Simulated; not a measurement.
# NiI2: parallel and opposed starts, part 2 of 2

A self-consistent run ends on one state, which hangs on the start. Several orders of NiI2 are therefore started and their energies compared.

Plane-wave spin-polarised DFT; first run at PBE with U = 6 eV on Ni d; each input names its own settings.

So far, largest site moment (μB): step 2 (run 1 (ferro +)) 1.53.

The database entry behind the starting cell differs from later determinations by our own check (c about 0.7 % short), so it need not match the best structure at ambient conditions.

## 3. Run 2 (antiferro q=(0,0,1/2) +−)

Level of this step: PBE with U = 6 eV on Ni d; plane-wave spin-polarised DFT, collinear, PAW, self-consistent single point; PAW set soft_1.

Wavevectors q are in fractions of the reciprocal vectors of the first cell as typed.

Now an order with opposed moments, at the same cutoff and smearing.

To compare like with like, the orbital state of the lowest run so far is carried over.

This order needs a doubled cell of 6 atoms.

File input.yaml:

```yaml
crystal:
  lattice:
    - [1.9515, 1.1266990503, 6.5566666667]
    - [-1.9515, 1.1266990503, 6.5566666667]
    - [0.0, -4.5067962012, 13.1133333334]
  atoms:
    - { symbol: Ni, position: [0.0, 0.0, 0.0], spin: 2.0 }
    - { symbol: Ni, position: [0.0, 0.0, 0.5], spin: -2.0 }
    - { symbol: I, position: [0.25, 0.25, 0.125] }
    - { symbol: I, position: [0.25, 0.25, 0.625] }
    - { symbol: I, position: [0.75, 0.75, 0.375] }
    - { symbol: I, position: [0.75, 0.75, 0.875] }
magnetization:
  spin_polarized: true
kpoints:
  mp_grid: { grid: [8, 8, 4] }
hamiltonian:
  xc: pbe
  hubbard:
    occupation_matrices:
      a0_more:
        matrix:
          - [0.9973, 0.0, 0.0, 0.0, 0.0]
          - [0.0, 0.9979, 0.0, 0.0, -0.0003]
          - [0.0, 0.0, 0.9979, -0.0003, 0.0]
          - [0.0, 0.0, -0.0003, 0.9973, 0.0]
          - [0.0, -0.0003, 0.0, 0.0, 0.9973]
      a0_less:
        matrix:
          - [0.9948, 0.0, 0.0, 0.0, 0.0]
          - [0.0, 0.4967, 0.0, 0.0, 0.3376]
          - [0.0, 0.0, 0.4967, 0.3376, 0.0]
          - [0.0, 0.0, 0.3376, 0.7658, 0.0]
          - [0.0, 0.3376, 0.0, 0.0, 0.7658]
    sites:
      - { site: 0, l: d, u_eff: 6.0, starting_ns: [{ spin: up, occupation_matrix: a0_more }, { spin: down, occupation_matrix: a0_less }] }
      - { site: 1, l: d, u_eff: 6.0, starting_ns: [{ spin: up, occupation_matrix: a0_less }, { spin: down, occupation_matrix: a0_more }] }
    projectors: ortho-atomic
  pseudopotentials: { kind: paw, paw: { folder: soft_1 } }
scf:
  occupations: { method: fermi_dirac, width: 0.05 }
  lower_state_search: "off"
checkpoint:
  write: ground.run
  compress: false
  write_wavefunctions: false
  write_every: 100000
```

On the command line:

```console
dft run input.yaml --threads 4 --pin off --max-ram 8192MiB --backend cpu --events-out ev --progress --plain --runs-dir out
```

Numbers of over 12 decimals in the logs are rounded to 6 here.

The program printed:

```text
[...]
Crystal: 6 atoms, lattice volume = 172.998 Å³
Basis set: ecut = 420 eV, 3423 PW (Γ)
Bands: 65, of which v1, the nominal top of the filled ones, is band 52 counted from 1 (51 counted from 0)
Symmetry: 4 space group operations
[...]
k-points: 78 of 256
[...]
Starting moments: Σ|m| = 4 μB on 2 of 6 sites
Starting magnetic order: antiferromagnet; a translation exchanges its spin sublattices: spin-degenerate at every k-point
[...]
SCF iter   1: F=—  HF=-41739.291104 eV  |F-HF|=—  |Δ(HF+E_count)|=         —  Δρ=1.43e-1 (↑1.43e-1 ↓1.43e-1)  dr2=9.37e1  dr2_m=1.31e1  M=0.000 μB ∫|m|=0.731 μB  β_m=0.30  ethr=3.10e-3  ⟨swp⟩=7.5  Hψ=21161  notcnv=0  defer=114
[...]
SCF iter  17: F=-41728.985671 eV  HF=-41728.985671 eV  |F-HF|=1.79e-8  |Δ(HF+E_count)|=   1.35e-7  Δρ=3.69e-6 (↑3.69e-6 ↓3.69e-6)  dr2=4.53e-8  dr2_m=9.60e-9  M=0.000 μB ∫|m|=3.699 μB  ethr=9.62e-11  ⟨swp⟩=2.0  Hψ=15522  notcnv=0
SCF 1 converged in 17 iterations: F = -41728.985671 eV  dr2 = 4.53e-8
[...]
SCF converged after 17 iterations
Magnetization: 0.0000 μB (52.0000 up, 52.0000 down)
Absolute magnetization: 3.6739 μB (∫|ρ↑−ρ↓|, with the PAW one-centre terms)
[...]
Per-site moments (μB) at R_I (Å): [(1.524221, 1.149438), (-1.524221, 1.149438), (0.049896, 1.149438), (-0.049896, 1.149438), (-0.049896, 1.149438), (0.049896, 1.149438)]
Free energy (F): -41728.985671 eV
[...]
Internal energy: -41728.985669 eV  (E = F + TS)
E sigma→0 (E₀):  -41728.985670 eV
Entropy (-TS):   -0.000002 eV (-0.000 meV/atom)
Fermi energy:    8.665298 eV
[...]
--- Specified on-site occupations, and those of the state reported ---
  electrons in the specified blocks: 17.0150 specified, 17.0201 found
  site 1 (l=d) ↑: largest change of an orbital's occupation 0.0107; electrons 3.5198 specified, 3.5234 found; spectral distance 0.0119
  site 0 (l=d) ↓: largest change of an orbital's occupation 0.0107; electrons 3.5198 specified, 3.5234 found; spectral distance 0.0119
[...]
Occupation matrices written to <dir>
```

The job ended after 22 s (4 threads of Arm Neoverse V1, shared host; peak memory 1.6 GiB).

Site moment by atom:

```
atom  site moment (μB)
 Ni1              1.52
 Ni2             -1.52
  I3              0.05
  I4             -0.05
  I5             -0.05
  I6              0.05
```

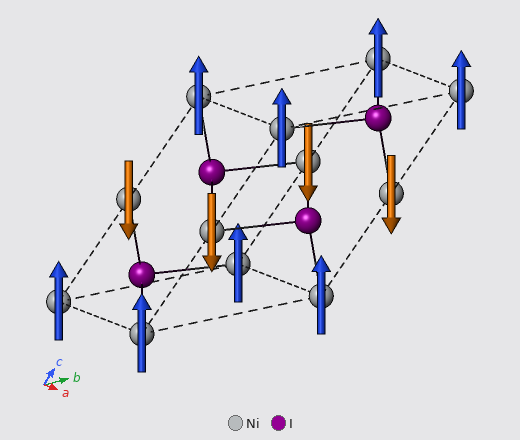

Site moment as arrows, the longest 1.52 μB. Up and down stand for the sign. Arrows give size and sign along the axis of quantisation, drawn up and down the page. The two directions have two colours. Bonds to atoms that aren't drawn are left out. Some periodic images of atoms are drawn too.

The run ends antiferromagnetic, with moments up to 1.52 μB, 0.301 meV an atom below the first run in free energy.

## 4. Order 3, typed as ferro +

A self-consistent run from these starting moments shows which magnetic state they lead to.

An open shell under U can end in several orbital states, so this order is run again from the occupation matrices of the lowest run so far.

File input.yaml:

```yaml
crystal:
  lattice:
    - [1.9515, 1.1266990503, 6.5566666667]
    - [-1.9515, 1.1266990503, 6.5566666667]
    - [0.0, -2.2533981006, 6.5566666667]
  atoms:
    - { symbol: Ni, position: [0.0, 0.0, 0.0], spin: 2.0 }
    - { symbol: I, position: [0.25, 0.25, 0.25] }
    - { symbol: I, position: [0.75, 0.75, 0.75] }
magnetization:
  spin_polarized: true
kpoints:
  mp_grid: { grid: [8, 8, 8] }
hamiltonian:
  xc: pbe
  hubbard:
    occupation_matrices:
      a0_more:
        matrix:
          - [0.9971, 0.0, 0.0, -0.0001, 0.0]
          - [0.0, 0.9977, 0.0, 0.0, -0.0002]
          - [0.0, 0.0, 0.9978, -0.0003, 0.0]
          - [-0.0001, 0.0, -0.0003, 0.9971, 0.0]
          - [0.0, -0.0002, 0.0, 0.0, 0.997]
      a0_less:
        matrix:
          - [0.9949, 0.0, 0.0014, -0.0008, 0.0]
          - [0.0, 0.5063, 0.0, 0.0, 0.3343]
          - [0.0014, 0.0, 0.4938, 0.3414, 0.0]
          - [-0.0008, 0.0, 0.3414, 0.7621, 0.0]
          - [0.0, 0.3343, 0.0, 0.0, 0.7662]
    sites:
      - { site: 0, l: d, u_eff: 6.0, starting_ns: [{ spin: up, occupation_matrix: a0_more }, { spin: down, occupation_matrix: a0_less }] }
    projectors: ortho-atomic
  pseudopotentials: { kind: paw, paw: { folder: soft_1 } }
scf:
  occupations: { method: fermi_dirac, width: 0.05 }
  lower_state_search: "off"
checkpoint:
  write: ground.run
  compress: false
  write_wavefunctions: false
  write_every: 100000
```

The program printed:

```text
[...]
Free energy (F): -20864.491933 eV
[...]
Internal energy: -20864.491929 eV  (E = F + TS)
E sigma→0 (E₀):  -20864.491931 eV
Entropy (-TS):   -0.000003 eV (-0.001 meV/atom)
Fermi energy:    8.653666 eV
[...]
--- Specified on-site occupations, and those of the state reported ---
  electrons in the specified blocks: 8.5100 specified, 8.5074 found
[...]
Occupation matrices written to <dir>
[key lines of the parts left out:]
SCF converged after 16 iterations
Magnetization: 2.0000 μB (27.0000 up, 25.0000 down)
```

It took 17 s on 4 threads; peak memory 0.89 GiB; 66 s of CPU time.

Site moment by atom:

| atom | site moment (μB) |
| --- | --- |
| Ni1 | 1.53 |
| I2 | 0.15 |
| I3 | 0.15 |

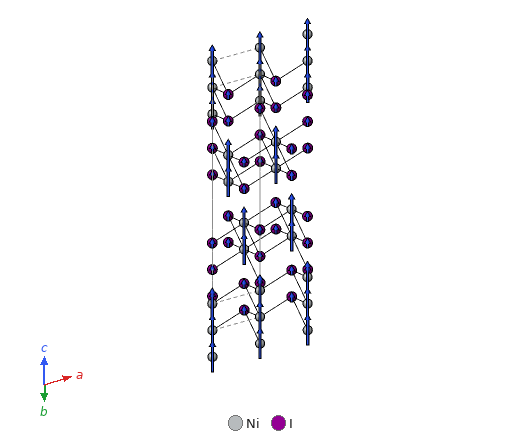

Site moment as arrows, the longest 1.53 μB. Up and down stand for the sign. Arrows give size and sign along the axis of quantisation, drawn up and down the page. Each arrow also spans its atom, so small moments look longer than they are. Bonds to atoms that aren't drawn are left out. 2×2×1 conventional cells are drawn. Some periodic images of atoms are drawn too.

The run ends ferromagnetic, with moments up to 1.53 μB.

It ends on the same state as the earlier run of this order.

## 5. Ranking

Lowest of the starts tried; no proof of the ground state. Ranking, by row:

```
             typed order        final state  order kept  energy over the lowest (meV an atom)  energy (meV a magnetic atom)  largest moment (μB)  net moment (μB a cell)  atoms
antiferro q=(0,0,1/2) +-  antiferromagnetic         yes                                     0                             0                1.524                       0      6
                 ferro +      ferromagnetic         yes                                 0.301                         0.903                1.528                       2      3
```

## 6. Outcome

```
lowest state found                : antiferromagnetic (typed antiferro q=(0,0,1/2) +−)
largest site moment in that state : 1.52 μB
net moment a cell in that state   : 0 μB
next state                        : ferromagnetic, 0.903 meV a magnetic atom higher
```

Of the runs that finished, the antiferromagnetic state from the start «antiferro q=(0,0,1/2) +−» lies lowest, with moments up to 1.52 μB, 0.90 meV a magnetic atom below the next, a ferromagnetic state. The two lowest states lie so close that the mesh, the functional or spin–orbit coupling could swap them. The moments on Ni change by no more than 1 % between the orders, so they keep their size.

What this leaves open: Only the starts of this study were tried; further patterns, canted and longer-period orders are not in the ranking. The cell is a database entry; whether it is the phase that this substance takes at low temperature was not checked, so the results belong to this structure alone. The program's own search for lower states was off in the run that this rests on.

[Logs and program files are shortened in this print: banners, set-up blocks, solver, clock and traceback lines can be left out without a mark of their own.]

[Logs are printed without paths, hosts, clocks, repeated set-up lines and the standing remarks that a program may print on its own settings, such as how far it seeks lower states.]

[Hosts, paths, dates, database ids (printed as entryN), source tags and the programs' standing remarks are cut or masked in the printed files.]

[Where a cell is said to come from a database of computed structures, the database is the Materials Project.]
